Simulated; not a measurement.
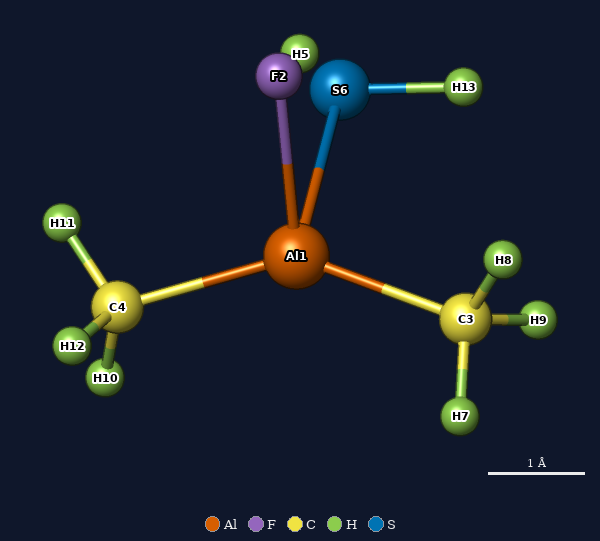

Fig. 1: The structure as given in the input (ball-and-stick view, seen at a tilt; atoms are numbered from 1 in the order of the input). Sticks mark near contacts.

# Geometry relaxation, with input and output: C$_{2}$H$_{8}$AlFS (part 1 of 2)

C$_{2}$H$_{8}$AlFS, computed with RKS PBE0-D4/def2-SVP.

The input holds or restrains some coordinates. Figures and captions count atoms from 1; the log counts them from 0 in places.

### Input
```yaml
crystal:
  periodic: [false, false, false]
  atoms:
    - {symbol: Al, position_ang: [0.136200, -0.167600, -0.078000]}
    - {symbol: F, position_ang: [1.265900, 1.508900, 0.535900]}
    - {symbol: C, position_ang: [-0.556200, 0.336600, -1.864200]}
    - {symbol: C, position_ang: [0.936800, -1.645700, 0.958500]}
    - {symbol: H, position_ang: [0.256200, 1.550000, 1.188900]}
    - {symbol: S, position_ang: [-1.394600, 1.067200, 1.683500]}
    - {symbol: H, position_ang: [-0.367500, -0.446200, -2.604900]}
    - {symbol: H, position_ang: [-0.052900, 1.241000, -2.225800]}
    - {symbol: H, position_ang: [-1.631900, 0.541900, -1.890100]}
    - {symbol: H, position_ang: [0.274500, -2.506600, 1.085500]}
    - {symbol: H, position_ang: [1.184600, -1.285500, 1.964200]}
    - {symbol: H, position_ang: [1.865900, -2.022600, 0.521600]}
    - {symbol: H, position_ang: [-1.917300, 1.828600, 0.724800]}
basis:
  gaussian: {orbitals: def2-SVP}
hamiltonian: {xc: pbe0, dispersion: d4}
relax: {f_tol: 0.04, max_steps: 150, escape_saddle: false, constraints: [{distance: [0, 5]}, {distance: [1, 4]}, {distance: [0, 1]}, {distance: [4, 5]}]}
```

Machine: 8 threads of Arm Neoverse V1, 23 GiB of memory available, shared host.

Run as:
```bash
dft run in.yaml --threads 8 --pin off --events-out ev --progress --plain --max-ram 19148MiB
```

### What the program printed
```
Functional definition: PBE0
  name "PBE0"
  cite "Adamo & Barone, J. Chem. Phys. 110, 6158 (1999) doi:10.1063/1.478522"
  cite "Perdew, Burke & Ernzerhof, Phys. Rev. Lett. 77, 3865 (1996) doi:10.1103/PhysRevLett.77.3865"
  parent pbe
  parameter a = 0.25
  parameter kappa = 0.804
  parameter beta = 0.06672455060314922
  exchange = (1 - a)*pbe_x(kappa = kappa, mu = beta*pi^2/3) + a*exact_x
  correlation = pbe_c(beta = beta)
1248 factors; integrals over basis functions are off by at most 3.5e-4 eV
mean field evaluation 1: about -22324.5854 eV, gradient 6.4e1 eV
mean field evaluation 2: about -22321.2007 eV, gradient 7.3e1 eV
mean field evaluation 4: about -22334.0982 eV, gradient 3.2e0 eV
mean field evaluation 8: about -22334.1349 eV, gradient 1.1e-1 eV
mean field evaluation 16: about -22334.1350 eV, gradient 1.5e-5 eV
mean field -22334.13497410 eV, -820.7643216776 hartree, gradient 1.5e-5 eV, S^2 0.000000; 0 other end points of the search recorded, 0 dependent functions left out
the calculation of the forces begins
reference -22334.13500479 eV, -820.7643228055 hartree; 29, 29 occupied and 89, 89 virtual orbitals, 1248 factors
relax step   1: F+E_penalty+E_count = -22334.35169076 eV  Δ(F+E_penalty+E_count) = +0.000e0 eV  max|allowed force component| = 4.524e-1 eV/Å  Δτ_max = 0.0000 Å  (27 SCF iters, accepted)
  distance Al 0 - S 5 held at 2.640258 Å   reaction = +1.1409e0 eV/Å
  distance F 1 - H 4 held at 1.203159 Å   reaction = +1.4627e0 eV/Å
  distance Al 0 - F 1 held at 2.112758 Å   reaction = +1.3537e0 eV/Å
  distance H 4 - S 5 held at 1.789655 Å   reaction = +1.0210e0 eV/Å
these checks for a lower state are left out or cut short: starts, cluster_reference, orbital_swaps, neighbouring_geometries, increment
1248 factors; integrals over basis functions are off by at most 3.6e-4 eV
mean field -22334.23759955 eV, -820.7680930936 hartree, gradient 9.7e-6 eV, S^2 0.000000; 0 other end points of the search recorded, 0 dependent functions left out
[... from here on the field's lines of each further geometry are left out, up to the last ...]
relax step   2: F+E_penalty+E_count = -22334.45304835 eV  Δ(F+E_penalty+E_count) = -1.014e-1 eV  max|allowed force component| = 1.856e-1 eV/Å  Δτ_max = 0.1943 Å  (29 SCF iters, accepted)
relax step   3: F+E_penalty+E_count = -22334.46069014 eV  Δ(F+E_penalty+E_count) = -7.642e-3 eV  max|allowed force component| = 4.190e-1 eV/Å  Δτ_max = 0.1315 Å  (28 SCF iters, accepted)
relax step   4: F+E_penalty+E_count = -22334.47225564 eV  Δ(F+E_penalty+E_count) = -1.157e-2 eV  max|allowed force component| = 1.051e-1 eV/Å  Δτ_max = 0.1422 Å  (27 SCF iters, accepted)
relax step   5: F+E_penalty+E_count = -22334.47841040 eV  Δ(F+E_penalty+E_count) = -6.155e-3 eV  max|allowed force component| = 8.103e-2 eV/Å  Δτ_max = 0.0714 Å  (28 SCF iters, accepted)
relax step   6: F+E_penalty+E_count = -22334.48424275 eV  Δ(F+E_penalty+E_count) = -5.832e-3 eV  max|allowed force component| = 1.887e-2 eV/Å  Δτ_max = 0.0864 Å  (28 SCF iters, accepted)
relax step   7: F+E_penalty+E_count = -22334.48404214 eV  Δ(F+E_penalty+E_count) = +2.006e-4 eV  max|allowed force component| = 2.296e-1 eV/Å  Δτ_max = 0.1131 Å  (27 SCF iters, rejected (line search))
relax step   8: F+E_penalty+E_count = -22334.48575565 eV  Δ(F+E_penalty+E_count) = -1.513e-3 eV  max|allowed force component| = 1.489e-2 eV/Å  Δτ_max = 0.0563 Å  (28 SCF iters, accepted)
relax step   9: F+E_penalty+E_count = -22334.48668104 eV  Δ(F+E_penalty+E_count) = -9.254e-4 eV  max|allowed force component| = 1.807e-1 eV/Å  Δτ_max = 0.0975 Å  (28 SCF iters, accepted)
relax step  10: F+E_penalty+E_count = -22334.48833140 eV  Δ(F+E_penalty+E_count) = -1.650e-3 eV  max|allowed force component| = 9.493e-2 eV/Å  Δτ_max = 0.0384 Å  (30 SCF iters, accepted)
relax step  11: F+E_penalty+E_count = -22334.49015450 eV  Δ(F+E_penalty+E_count) = -1.823e-3 eV  max|allowed force component| = 1.774e-2 eV/Å  Δτ_max = 0.0611 Å  (29 SCF iters, accepted)
relax step  12: F+E_penalty+E_count = -22334.48922159 eV  Δ(F+E_penalty+E_count) = +9.329e-4 eV  max|allowed force component| = 2.342e-1 eV/Å  Δτ_max = 0.1411 Å  (28 SCF iters, rejected (line search))
relax step  13: F+E_penalty+E_count = -22334.49110593 eV  Δ(F+E_penalty+E_count) = -9.514e-4 eV  max|allowed force component| = 5.411e-2 eV/Å  Δτ_max = 0.0686 Å  (28 SCF iters, accepted)
relax step  14: F+E_penalty+E_count = -22334.49094905 eV  Δ(F+E_penalty+E_count) = +1.569e-4 eV  max|allowed force component| = 1.483e-1 eV/Å  Δτ_max = 0.0780 Å  (28 SCF iters, rejected (line search))
the calculation of the forces begins
reference -22334.27619043 eV, -820.7695112821 hartree; 29, 29 occupied and 89, 89 virtual orbitals, 1248 factors
relax step  15: F+E_penalty+E_count = -22334.49166668 eV  Δ(F+E_penalty+E_count) = -5.607e-4 eV  max|allowed force component| = 1.478e-2 eV/Å  Δτ_max = 0.0377 Å  (28 SCF iters, accepted)
  distance Al 0 - S 5 held at 2.640258 Å   reaction = +1.1097e0 eV/Å
  distance F 1 - H 4 held at 1.203159 Å   reaction = +1.4775e0 eV/Å
  distance Al 0 - F 1 held at 2.112758 Å   reaction = +1.3979e0 eV/Å
  distance H 4 - S 5 held at 1.789655 Å   reaction = +9.5235e-1 eV/Å
1248 factors; integrals over basis functions are off by at most 4.5e-4 eV
mean field evaluation 128: about -22334.2762 eV, gradient 2.6e-3 eV
```

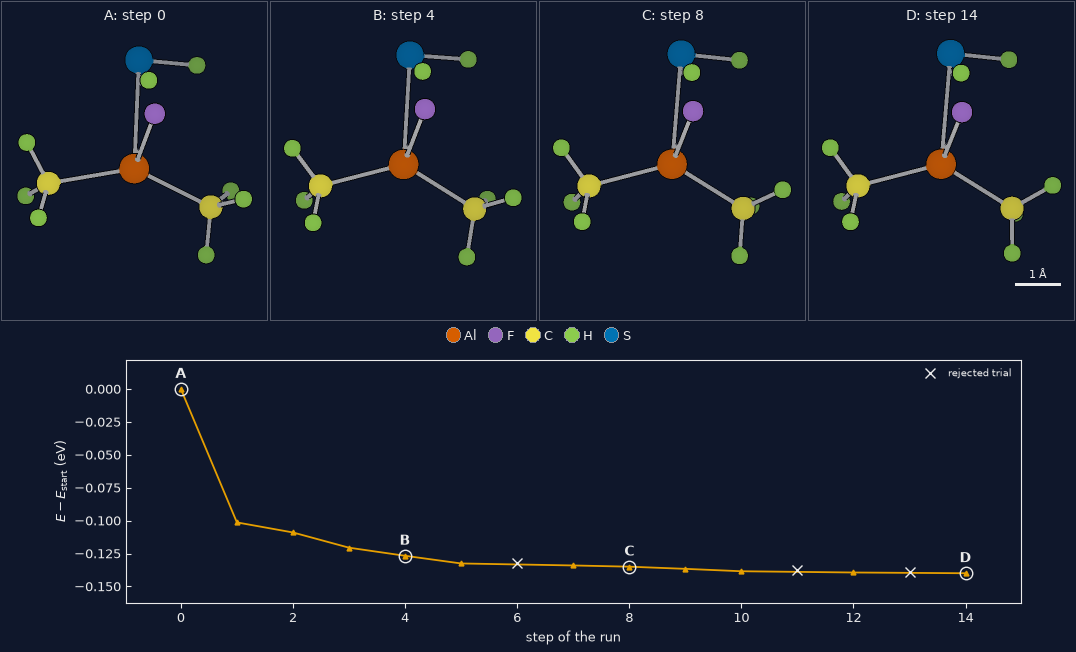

Fig. 2: Frames of the restrained relaxation (ball-and-stick view, seen at a tilt) above the curves, on which the letters mark them (the first geometry is step 0 here and step 1 in the log).

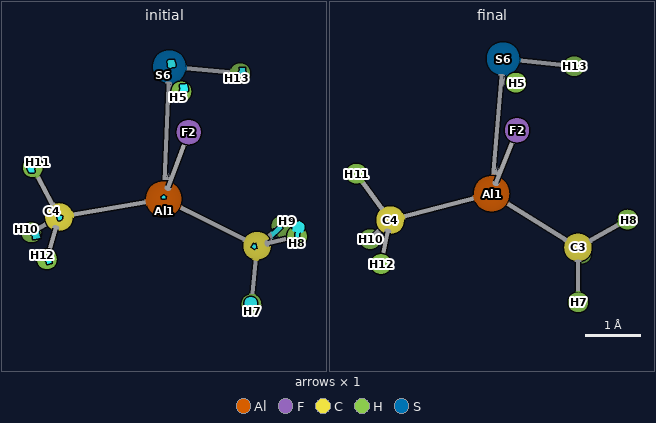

Fig. 3: Before (left) and after (right) the restrained relaxation, at one scale (ball-and-stick view, seen at a tilt). The teal arrows give the displacements, at true length. H9 moves most after the best rigid fit: 0.74 Å. Largest moves by element: H 0.74 Å, S 0.25 Å, C 0.14 Å, Al 0.10 Å, F 0.08 Å. Among the contacts that change: Al1–C3 1.981 → 1.941 Å, Al1–C4 1.975 → 1.938 Å, S6–H13 1.331 → 1.352 Å, C3–H7 1.094 → 1.103 Å. Among the angles that change: C3–Al1–C4 143.7° → 132.8°, C4–Al1–S6 103.6° → 109.4°, F2–Al1–C4 103.0° → 108.0°. The energy falls by 0.140 eV in 14 geometry steps. Largest force component left free by the constraints: 0.45 eV/Å at the start, 0.015 eV/Å at the end. The line search rejected the trial steps at points 6, 11, 13 (counted from 0) and went back. (Atoms are counted from 1 in the order of the input.)

```
mean field -22334.27615976 eV, -820.7695101552 hartree, gradient 9.2e-6 eV, S^2 0.000000; 1 other end points of the search recorded, 0 dependent functions left out
the calculation of the forces begins
reference -22334.27619043 eV, -820.7695112821 hartree; 29, 29 occupied and 89, 89 virtual orbitals, 1248 factors
Total energy: -22334.49169734 eV, -820.7774310150 hartree
Atom 0 at     0.139562    -0.098518    -0.001954 Å, force     0.183612     1.679268     1.102995 eV/Å
Atom 1 at     1.322456     1.558611     0.562342 Å, force    -1.972090    -0.803919     0.452676 eV/Å
Atom 2 at    -0.515145     0.225408    -1.800610 Å, force    -0.012634     0.000360    -0.006119 eV/Å
Atom 3 at     0.854450    -1.671141     0.877454 Å, force    -0.002555     0.001621    -0.000446 eV/Å
Atom 4 at     0.352779     1.797028     1.233518 Å, force     0.312709    -0.558187    -0.567363 eV/Å
Atom 5 at    -1.294116     1.295282     1.722242 Å, force     1.479232    -0.319865    -0.984018 eV/Å
Atom 6 at     0.130335    -0.244968    -2.560785 Å, force    -0.003327     0.006643     0.002461 eV/Å
Atom 7 at    -0.566502     1.302880    -2.024413 Å, force    -0.001359    -0.010518     0.002582 eV/Å
Atom 8 at    -1.528726    -0.191598    -1.925779 Å, force     0.014780     0.002432    -0.002946 eV/Å
Atom 9 at     0.121099    -2.494259     0.858530 Å, force     0.000873    -0.000949     0.000594 eV/Å
Atom 10 at     1.100533    -1.466717     1.930963 Å, force    -0.000569     0.000975    -0.000842 eV/Å
Atom 11 at     1.769835    -2.033351     0.381051 Å, force    -0.000860    -0.000231    -0.000568 eV/Å
Atom 12 at    -1.886860     2.021342     0.747341 Å, force     0.002189     0.002370     0.000996 eV/Å
Dipole moment:    -0.086636    -0.160315    -0.306836 e Å
```

### Trajectory as extended XYZ (Å, eV, eV/Å), 15 frames, from step=1 to step=15
```
13
Properties=species:S:1:pos:R:3:forces:R:3 step=1 energy=-22334.35169
Al    0.1362   -0.1676   -0.0780   -0.0141   1.4168   1.0517
F     1.2659    1.5089    0.5359   -2.0954  -1.2029   0.3884
C    -0.5562    0.3366   -1.8642    0.3244  -0.3260   0.3793
C     0.9368   -1.6457    0.9585   -0.1762   0.3549  -0.4057
H     0.2562    1.5500    1.1889    0.3475   0.1270  -0.2452
S    -1.3946    1.0672    1.6835    1.9176  -0.5949  -0.7043
H    -0.3675   -0.4462   -2.6049    0.0600  -0.2238  -0.2146
H    -0.0529    1.2410   -2.2258    0.1615   0.1786   0.0297
H    -1.6319    0.5419   -1.8901   -0.2080  -0.0249   0.2007
H     0.2745   -2.5066    1.0855   -0.2720  -0.1660  -0.0509
H     1.1846   -1.2855    1.9642   -0.0056   0.1711   0.1380
H     1.8659   -2.0226    0.5216    0.2552  -0.0638  -0.1886
H    -1.9173    1.8286    0.7248   -0.2949   0.3538  -0.3786
13
Properties=species:S:1:pos:R:3:forces:R:3 step=2 energy=-22334.45305
Al    0.1322   -0.1562   -0.0579    0.0715   1.6445   0.9970
F     1.2376    1.5316    0.5690   -1.8856  -0.8447   0.4626
C    -0.5098    0.2608   -1.8606    0.1165  -0.1162   0.1587
C     0.9285   -1.6614    0.8970   -0.1291   0.1856  -0.0750
H     0.2643    1.7146    1.2523    0.3045  -0.5481  -0.6827
S    -1.3688    1.1299    1.6926    1.3944  -0.1721  -0.8291
H    -0.2923   -0.5206   -2.6051    0.0227  -0.0316   0.0161
H    -0.0325    1.1923   -2.2049   -0.0197   0.0267  -0.0077
H    -1.5987    0.4244   -1.8575   -0.0170   0.0081   0.0140
H     0.2383   -2.5141    0.9877   -0.0400  -0.0119  -0.0161
H     1.1700   -1.3173    1.9147    0.0233  -0.0500   0.0494
H     1.8593   -2.0294    0.4393    0.0238   0.0188  -0.0609
H    -2.0283    1.9455    0.8334    0.1347  -0.1091  -0.0263
13
Properties=species:S:1:pos:R:3:forces:R:3 step=3 energy=-22334.46069
Al    0.1203   -0.1160   -0.0418    0.2235   1.4888   1.2544
F     1.2364    1.5616    0.5936   -1.9201  -0.7830   0.3850
C    -0.5027    0.2446   -1.8510   -0.0125   0.0492   0.0720
C     0.9010   -1.6365    0.8794    0.0057   0.0409  -0.0060
H     0.2662    1.7494    1.2800    0.3708  -0.6559  -0.5798
S    -1.3454    1.1379    1.7612    1.2714   0.0642  -1.4313
H    -0.2502   -0.5473   -2.5762    0.0092   0.0233   0.0829
H    -0.0561    1.1885   -2.2078   -0.0544  -0.0291  -0.0241
H    -1.5986    0.3693   -1.8556    0.0281   0.0064  -0.0499
H     0.1959   -2.4816    0.9477    0.0127   0.0200  -0.0083
H     1.1607   -1.3302    1.9069   -0.0012  -0.0668  -0.0378
H     1.8205   -2.0022    0.3931   -0.0209  -0.0019   0.0007
H    -1.9484    1.8624    0.7703    0.0877  -0.1561   0.3423
```

Run time: the PBE0-D4/def2-SVP run behind this (13 atoms in its input) took 20 s of wall time on 8 threads of Arm Neoverse V1. The machine was shared, so the time is rough. The program was a development build.
